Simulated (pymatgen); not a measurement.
# CsSrI₃ in two crystal structures

CsSrI₃ is shown here in two structures: monoclinic Cm with a = 9.154 Å, b = 9.152 Å, c = 6.465 Å and β = 90.1°, and orthorhombic Cmcm with a = 4.881 Å, b = 16.258 Å and c = 12.329 Å; both cells were computed by DFT. Both patterns are computed, not measured: kinematic X-ray intensities for Mo Kα radiation (0.7107 Å) from 2° to 14°, with the atoms at rest and neutral spherical atoms. Lines under 0.5 % of the strongest are left out.

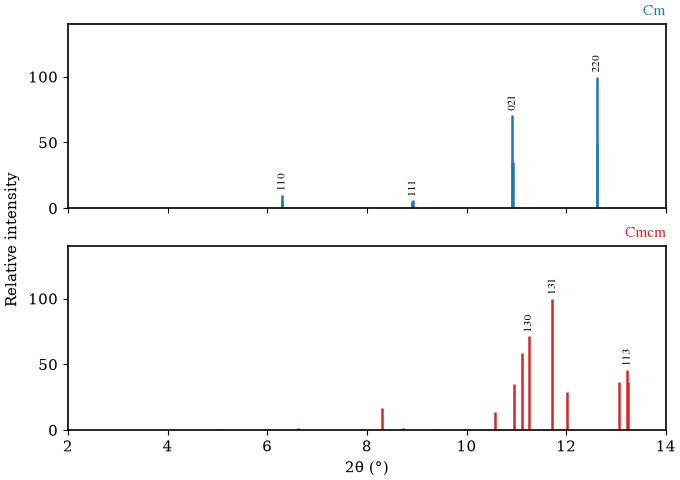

A line at 11.72° (100 %) points to Cmcm: Cm has none within 0.6° of it. The Cm form takes 54.2 Å³ an atom, the Cmcm form 48.9 Å³. The simulation doesn't tell which of the two is stable.

Run times and hardware (pymatgen, X-ray powder pattern, CsSrI3): 2 runs, 2.5 to 2.6 s each, on 1 thread of Arm Neoverse N1, shared host.
